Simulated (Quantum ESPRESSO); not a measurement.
# Neighbours in ErFe₂, shell by shell

ErFe₂ in the cubic space group Fd3̄m; a = 7.067 Å. Cell and atoms were relaxed with vdW-DF in Quantum ESPRESSO.

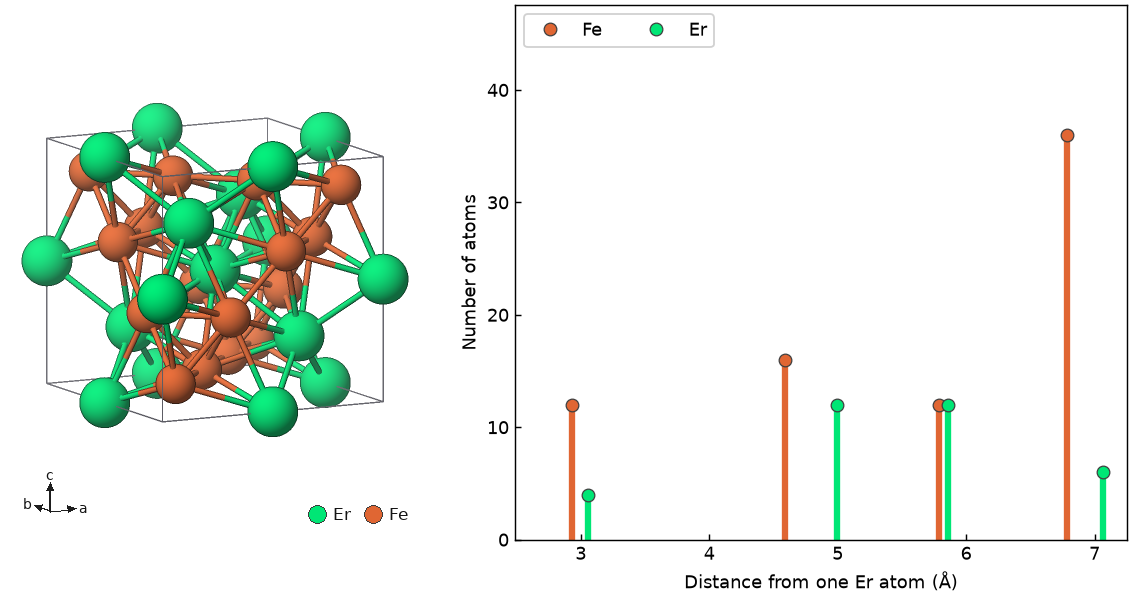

Counting outward from one Er, the atoms come in shells: 12 Fe at 2.93 Å, 4 Er at 3.06 Å, 16 Fe at 4.59 Å and 12 Er at 5.00 Å. These are the distances at which a pair distribution function of the crystal peaks. The nearest other Er atoms lie 3.06 Å away, 1.04 times as far as the first shell.

| distance (Å) | element | atoms |
| --- | --- | --- |
| 2.930 | Fe | 12 |
| 3.060 | Er | 4 |
| 4.590 | Fe | 16 |
| 4.997 | Er | 12 |
| 5.792 | Fe | 12 |
| 5.859 | Er | 12 |
| 6.785 | Fe | 36 |
| 7.067 | Er | 6 |

The run (Quantum ESPRESSO's pw.x, cell relaxation, vdW-DF-cx, spin-polarised, ErFe2, 6 atoms, k-mesh 6×6×6, cutoff 1224.5 eV) took 12 min on 4 MPI ranks of Arm Neoverse V1, shared host.

[This study's Quantum ESPRESSO runs used version 7.5.]
